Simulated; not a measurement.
# Formation energy of O_i in HfO₂

An O interstitial, placed in a void with 6 neighbours (O_i) in HfO₂ (P2₁/c), in a supercell of 96 atoms, by r²SCAN. Formation energies are given under O-rich conditions. The solid line is the lowest formation energy, dotted lines continue each charge state, and the slope is the charge.

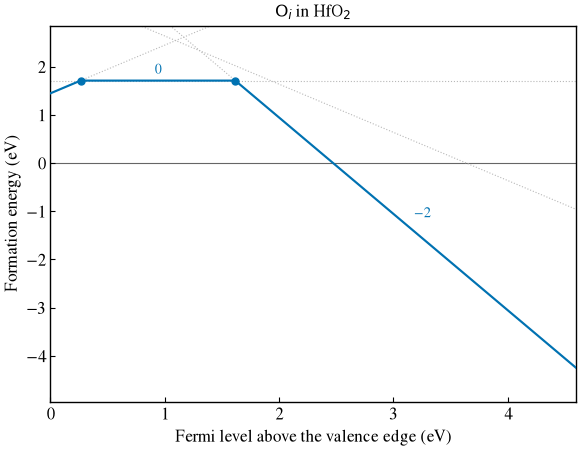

**Which charge state is the lowest with the Fermi level 0.9 eV above the valence edge, and what does the defect cost there?** 0, at 1.71 eV.

**Where is the level ε(+1/0)?** 0.27 eV above the valence edge, which is 4.33 eV below the conduction edge.

**Does it act as a donor or an acceptor when the Fermi level is in the middle of the gap?** As an acceptor: it is negatively charged.

Where a line runs below zero the crystal would take up the defect until the Fermi level has moved. Charge states from +1 to −2 were run. Only this site was run; in some charge states another one may be lower. Charged states carry corrections for the periodic images and the potential's zero, of up to 0.18 eV. The gap is 4.60 eV in r²SCAN, as a rule still less than the measured one. Compounds other than the host aren't considered in these limits.

Unless a measurement is named, the values are calculated.

Measured cost of this study's runs, whether or not they are used above, on shared hosts:

| run | level | formula | atoms | charge | k-mesh | cutoff | hardware | runs | wall time |
| --- | --- | --- | --- | --- | --- | --- | --- | --- | --- |
| relaxation of atoms | r2SCAN | Hf32O65 | 97 | -2 to 0 | 1×1×1 | 500 eV | 1 × NVIDIA H100 80GB HBM3 with 5 threads of AMD EPYC 7R13 (Zen 3) | 2 | 21 to 44 s each |
| relaxation of atoms | r2SCAN, spin-polarised | Hf32O65 | 97 | -2 to +1 | 1×1×1 | 500 eV | 1 × NVIDIA H100 80GB HBM3 with 5 threads of AMD EPYC 7R13 (Zen 3) | 4 | 34 to 85 s each |
| relaxation of atoms | r2SCAN | HfO2 | 24 | 0 | 1×2×2 | 500 eV | 5 threads of AMD EPYC 7R13 (Zen 3) | 1 | 16 s |
| SCF and bands | r2SCAN | HfO2 | 12 | 0 | 6×6×6 | 500 eV | 5 threads of AMD EPYC 7R13 (Zen 3) | 2 | 56 to 59 s each |
| SCF, from a saved state | r2SCAN | Hf32O65 | 97 | -2 to 0 | 2×2×2 | 500 eV | 1 × NVIDIA H100 80GB HBM3 with 5 threads of AMD EPYC 7R13 (Zen 3) | 6 | 6.8 to 18 s each |
| SCF and fields at the nuclei, from a saved state | r2SCAN, spin-polarised | Hf32O65 | 97 | -2 to +1 | 2×2×2 | 500 eV | 1 × NVIDIA H100 80GB HBM3 with 5 threads of AMD EPYC 7R13 (Zen 3) | 4 | 45 to 53 s each |
| SCF | r2SCAN | HfO2 | 24 | 0 | 2×4×4 | 500 eV | 5 threads of AMD EPYC 7R13 (Zen 3) | 1 | 15 s |
| place-levels (post-processing) | r2SCAN | Hf32O65 | 97 | 0 | – | – | 5 threads of AMD EPYC 7R13 (Zen 3) | 1 | 0.87 s |

Each time is that of one step. Some steps read the files of earlier runs, which need not all be listed here.
